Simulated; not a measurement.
C₁₀F: single-point calculation (part 1 of 2)

- system: C₁₀F (slab, 22 atoms in the cell)
- method: DFT PBE, scalar-relativistic, plane waves, PAW, PAW set soft_1, no spin polarisation

The structure derives from an entry of the Crystallography Open Database. Figures and captions count atoms from 1; the log counts them from 0 in places.

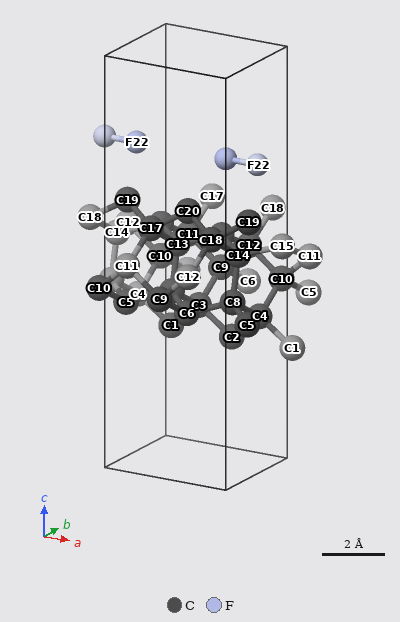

Figure 1. The structure (ball-and-stick view of the cell of the calculation, with the vacuum cut short, seen slightly off an axis; neighbours outside the cell are drawn fainter; atoms are numbered from 1 in the order of the input). An atom can appear more than once, as a periodic image.

The input:
```yaml
crystal:
  lattice:
    - [5.0231639039, 0.0, 0.0]
    - [-1.255790976, 4.7123390274, 0.0]
    - [0.0, 0.0, 22.5881796767]
  atoms:
    - { symbol: C, position: [0.1817270501, 0.7269082003, 0.1770837694] }
    - { symbol: C, position: [0.6817270501, 0.7269082003, 0.1770837694] }
    - { symbol: C, position: [0.4247982874, 0.6991931497, 0.2162749884] }
    - { symbol: C, position: [0.9247982874, 0.6991931497, 0.2162749884] }
    - { symbol: C, position: [0.0586753989, 0.2347015955, 0.2305120015] }
    - { symbol: C, position: [0.5586753989, 0.2347015955, 0.2305120015] }
    - { symbol: C, position: [0.3511126074, 0.4044504294, 0.2482688348] }
    - { symbol: C, position: [0.8511126074, 0.4044504294, 0.2482688348] }
    - { symbol: C, position: [0.4849897188, 0.9399588753, 0.2625058479] }
    - { symbol: C, position: [0.9849897188, 0.9399588753, 0.2625058479] }
    - { symbol: C, position: [0.2292626794, 0.9170064995, 0.3042179586] }
    - { symbol: C, position: [0.7292626794, 0.9170064995, 0.3042179586] }
    - { symbol: C, position: [0.3665495776, 0.4663725102, 0.3154390383] }
    - { symbol: C, position: [0.8665495776, 0.4663725102, 0.3154390383] }
    - { symbol: C, position: [0.1543040089, 0.6171751838, 0.3306208361] }
    - { symbol: C, position: [0.6543040089, 0.6171751838, 0.3306208361] }
    - { symbol: C, position: [0.2933854647, 0.173795389, 0.3493247102] }
    - { symbol: C, position: [0.7933854647, 0.173795389, 0.3493247102] }
    - { symbol: C, position: [0.0625066311, 0.2503426681, 0.3802068073] }
    - { symbol: C, position: [0.5625066311, 0.2503426681, 0.3802068073] }
    - { symbol: F, position: [-0.0880058282, 1.173795389, 0.4722903673] }
    - { symbol: F, position: [0.1747767577, 1.173795389, 0.4722903673] }
basis:
  ecutwfc: 420
kpoints:
  mp_grid: { grid: [6, 6, 1] }
hamiltonian:
  xc: pbe
  pseudopotentials: { kind: paw, paw: { folder: soft_1 } }
scf:
  occupations: { method: gaussian, width: 0.05 }
output:
  forces: true
  eigenvalues: true
  write_density: true
  write_potential: true
  elf: true
  volumetric_format: npy
efield:
  axis: 3
  dipole_correction: true
  ramp_width: 0.04
```

Launched with:
```bash
dft run input.yaml --threads 2 --pin off --max-ram 6144MiB --backend cpu --events-out ev --progress --plain --runs-dir out
```

Output:
```
Engine: dft, aarch64-unknown-linux-gnu
Pseudopotentials: kind: paw
Pseudopotential: C, paw, valence charge 4, recommended cutoff 420 eV (normal), [file]
Pseudopotential: F, paw, valence charge 7, recommended cutoff 420 eV (normal), [file]
Functional definition: PBE
  parameter kappa = 0.804
  parameter beta = 0.06672455060314922
  exchange = pbe_x(kappa = kappa, mu = beta*pi^2/3)
  correlation = pbe_c(beta = beta)
Crystal: 22 atoms, lattice volume = 534.681 Å³
Basis set: ecut = 420 eV, 10443 PW (Γ), exchange–correlation on 72×72×320 points (8 copies of the dense FFT grid, shifted against one another)
Bands: 69, of which v1, the nominal top of the filled ones, is band 47 counted from 1 (46 counted from 0)
Symmetry: 1 space group operations
Space group: P1 (ITA 1), of the structure as read, at distance tolerance 8.1e-5 Å
k-points: 20 of 36 (time reversal used)
Non-local potential: C, projectors of the file, l = 0: 2, l = 1: 2, l = 2: 1
Non-local potential: F, projectors of the file, l = 0: 2, l = 1: 2, l = 2: 1
PAW form: soft (Blöchl's): semilocal exchange-correlation on the pseudo side does not see the compensation charge
PAW one-centre angular grid: C, 110 points (default); XC on 64 Gauss nodes
PAW one-centre angular grid: F, 110 points (default); XC on 64 Gauss nodes
Initial wavefunctions: pseudopotential atomic-orbital guess
Functional: x = pbe(κ = 0.804, μ = 0.2195149727645171), c = pbe(β = 0.06672455060314922)
SCF iter   1: F=—  HF=-6610.231184 eV  |F-HF|=—  |Δ(HF+E_count)|=         —  Δρ=7.58e-2  dr2=2.62e1  ethr=3.10e-3  p=0.000 e·Å  D=1.78e-8 V/Å  ΔV_dip=-0.00 eV  dr2_dipole=2.30e0  V_vac-E_F(+/−)=8.08/8.08 eV  ⟨swp⟩=7.4  Hψ=7091  notcnv=0  defer=153
efield: sawtooth ramp at fractional position 0.8047 (placed from the atoms, in the widest stretch of the axis that holds none; the zero of the levels goes with the place), width 0.0400; the density the first Hamiltonian is built on has a dipole p = 0.000 e·Å; the dipole correction subtracts the counter field D = 1.78e-8 V/Å, which shifts the + side's vacuum level by -0.00 eV against the − side's; the planar-averaged density in the ramp window peaks in size at 8.4e-8 e/Å³
preconditioner: auto → LDOS  [metal: Δε(μ)=0.009 eV  Ē_g=14.298 eV  σ=0.050 eV  W_gap=0.10  n_scr=76 (ndim 8)  ℏωp=15.4 eV  f_vac=0.637  D(μ)=8.00/eV (n_scr^D=44)  β→1.0]
SCF iter   2: F=—  HF=-6604.103023 eV  |F-HF|=—  |Δ(HF+E_count)|=    6.13e0  Δρ=2.61e-2  dr2=6.03e0  ethr=3.10e-3  p=0.084 e·Å  D=2.84e-2 V/Å  ΔV_dip=-0.64 eV  dr2_dipole=1.06e0  V_vac-E_F(+/−)=6.93/7.57 eV  ⟨swp⟩=3.0  Hψ=3380  notcnv=0  defer=300
SCF iter   3: F=—  HF=-6603.686308 eV  |F-HF|=—  |Δ(HF+E_count)|=   4.17e-1  Δρ=8.93e-3  dr2=5.78e-1  ethr=3.10e-3  p=0.163 e·Å  D=5.51e-2 V/Å  ΔV_dip=-1.24 eV  dr2_dipole=3.55e-2  V_vac-E_F(+/−)=6.26/7.50 eV  ⟨swp⟩=2.0  Hψ=2559  notcnv=0  defer=300
SCF iter   4: F=—  HF=-6603.641749 eV  |F-HF|=—  |Δ(HF+E_count)|=   4.46e-2  Δρ=4.63e-3  dr2=2.25e-1  ethr=6.15e-4  p=0.186 e·Å  D=6.29e-2 V/Å  ΔV_dip=-1.42 eV  dr2_dipole=4.78e-2  V_vac-E_F(+/−)=5.94/7.36 eV  ⟨swp⟩=2.8  Hψ=2349  notcnv=0  defer=300
SCF iter   5: F=—  HF=-6603.621676 eV  |F-HF|=—  |Δ(HF+E_count)|=   2.01e-2  Δρ=2.01e-3  dr2=5.26e-2  ethr=2.39e-4  p=0.202 e·Å  D=6.85e-2 V/Å  ΔV_dip=-1.55 eV  dr2_dipole=1.26e-2  V_vac-E_F(+/−)=5.76/7.31 eV  ⟨swp⟩=2.0  Hψ=1479  notcnv=0  defer=300
SCF iter   6: F=—  HF=-6603.617013 eV  |F-HF|=—  |Δ(HF+E_count)|=   4.66e-3  Δρ=6.27e-4  dr2=3.87e-3  ethr=5.59e-5  p=0.214 e·Å  D=7.24e-2 V/Å  ΔV_dip=-1.64 eV  dr2_dipole=6.08e-4  V_vac-E_F(+/−)=5.62/7.26 eV  ⟨swp⟩=2.3  Hψ=2065  notcnv=0  defer=300
SCF iter   7: F=—  HF=-6603.617281 eV  |F-HF|=—  |Δ(HF+E_count)|=   2.68e-4  Δρ=2.41e-4  dr2=4.63e-4  ethr=4.12e-6  p=0.216 e·Å  D=7.31e-2 V/Å  ΔV_dip=-1.65 eV  dr2_dipole=2.20e-5  V_vac-E_F(+/−)=5.59/7.24 eV  ⟨swp⟩=2.2  Hψ=2009  notcnv=0  defer=300
SCF iter   8: F=—  HF=-6603.617315 eV  |F-HF|=—  |Δ(HF+E_count)|=   3.47e-5  Δρ=1.13e-4  dr2=1.34e-4  ethr=4.92e-7  p=0.216 e·Å  D=7.30e-2 V/Å  ΔV_dip=-1.65 eV  dr2_dipole=3.92e-6  V_vac-E_F(+/−)=5.58/7.23 eV  ⟨swp⟩=2.7  Hψ=1958  notcnv=0  defer=300
SCF iter   9: F=—  HF=-6603.617319 eV  |F-HF|=—  |Δ(HF+E_count)|=   3.70e-6  Δρ=4.55e-5  dr2=2.15e-5  ethr=1.42e-7  p=0.216 e·Å  D=7.30e-2 V/Å  ΔV_dip=-1.65 eV  dr2_dipole=5.30e-7  V_vac-E_F(+/−)=5.58/7.23 eV  ⟨swp⟩=2.5  Hψ=1645  notcnv=0  defer=300
SCF iter  10: F=—  HF=-6603.617502 eV  |F-HF|=—  |Δ(HF+E_count)|=   1.83e-4  Δρ=1.85e-5  dr2=3.59e-6  ethr=2.29e-8  p=0.216 e·Å  D=7.30e-2 V/Å  ΔV_dip=-1.65 eV  dr2_dipole=8.22e-8  V_vac-E_F(+/−)=5.58/7.23 eV  ⟨swp⟩=2.4  Hψ=1730  notcnv=0  defer=300
SCF iter  11: F=—  HF=-6603.617504 eV  |F-HF|=—  |Δ(HF+E_count)|=   1.54e-6  Δρ=6.16e-6  dr2=2.32e-7  ethr=3.82e-9  p=0.216 e·Å  D=7.30e-2 V/Å  ΔV_dip=-1.65 eV  dr2_dipole=1.08e-9  V_vac-E_F(+/−)=5.58/7.23 eV  ⟨swp⟩=2.4  Hψ=1681  notcnv=0  defer=300
SCF iter  12: F=-6603.617504 eV  HF=-6603.617504 eV  |F-HF|=1.50e-7  |Δ(HF+E_count)|=   2.44e-7  Δρ=2.85e-6  dr2=4.92e-8  ethr=1.06e-10  p=0.216 e·Å  D=7.30e-2 V/Å  ΔV_dip=-1.65 eV  dr2_dipole=1.57e-9  V_vac-E_F(+/−)=5.58/7.23 eV  ⟨swp⟩=37.8  Hψ=17943  notcnv=0
SCF 1 converged in 12 iterations: F = -6603.617504 eV  dr2 = 4.92e-8
  greatest PAW one-centre occupation: 0.939 electrons in one spin orbital (limit 2), on the F atom at site 21 (counted from 0), in its partial waves of l = 0
```

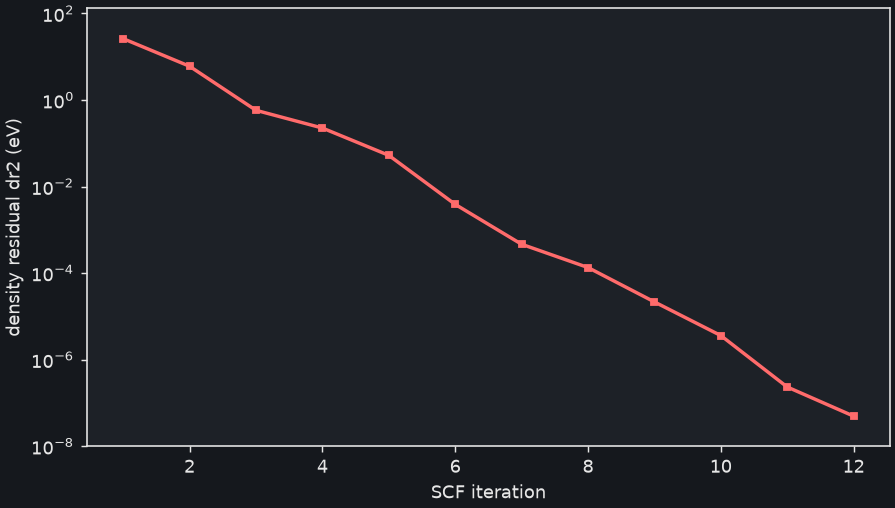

Figure 2. Convergence of the self-consistent field: density residual dr2 against the SCF iteration. The residual falls at every step.

```
WARN: The output density's exchange-correlation potential varies sharply where the density is thin. Do not read a vacuum level from v_tot or v_xc, or from such a field of the output density. On a cell that repeats whose density bears no net charge and no dipole along the vacuum's axis use v_es (v_loc + v_h of the components); under efield.dipole_correction with no amplitude use v_es + v_field, which holds any external_charges[].barrier, or the levels of the report's work_function block, which leave it out; under a non-zero efield.amplitude the vacuum is tilted and has no level; on a cell that repeats and bears such a dipole with no correction it is tilted too, and efield.dipole_correction with no amplitude gives each side of its ramp a level where efield: is served; in a cell that repeats whose density bears a net charge (total_charge, or a fill off its count) it is curved and has none; of a slab under crystal.periodic whose density bears no net charge use v_es, which has a level on each side, short of where the two are joined; of another it falls or rises all the way out and has none; of a slab beside external_charges read slab_vacuum_level instead, which it has where they leave it neutral. The grid or the basis barely resolves most such structure, and the values can differ between equally converged runs; as a rule a tighter scf.convergence.dr2_threshold does not remove it. Where the density itself ripples (under the LDA too) a higher basis.ecutwfc lessens it. The files hold the spikes' plane waves up to the density's cutoff. Files: v_tot_of_output_density and the like, and their columns of v_z.tsv (output.write_potential); v_xc_of_output_density and the like, and their columns of v_comp_z.tsv (output.write_potential_components). Measured: with its Gaussian average of σ = 0.25 Å subtracted twice, the exchange-correlation potential is over 0.1 eV at 1109 of the grid points where the equally averaged density (valence and model cores) is under 1e-3 e/Å³, and 1.18 eV at the most among them, at an averaged density of 9.0e-4 e/Å³. The input density's (outcome.potential() and, of a run that writes arrays, v_tot and v_xc) is over 0.1 eV, so measured, at 1217 points of its own thin density, 1.18 eV at the most. See output.write_potential in the manual, Limitations
SCF converged after 12 iterations
Free energy (F): -6603.617504 eV
Harris-Foulkes:  -6603.617504 eV  (|F-HF|=1.50e-7)
Internal energy: -6603.607908 eV  (E = F + TS)
E sigma→0 (E₀):  -6603.612706 eV
Entropy (-TS):   -0.009596 eV (-0.436 meV/atom)
Fermi energy:    -1.686340 eV
Dipole field:    D = 0.073004 V/Å  (p = 0.215715 e·Å, saw-weighted, corrected)
Work function:   Φ+ = 5.5821 eV   Φ− = 7.2311 eV
Levels:          The Fermi level and band energies are counted from a zero that moves with the ramp; work functions are not
```

Timing: the PBE single point behind this (22 atoms in its input) took 68 s of wall time on 2 threads of Arm Neoverse V1, with a peak memory of 1.1 GiB. The host was shared, and the program was a development build.
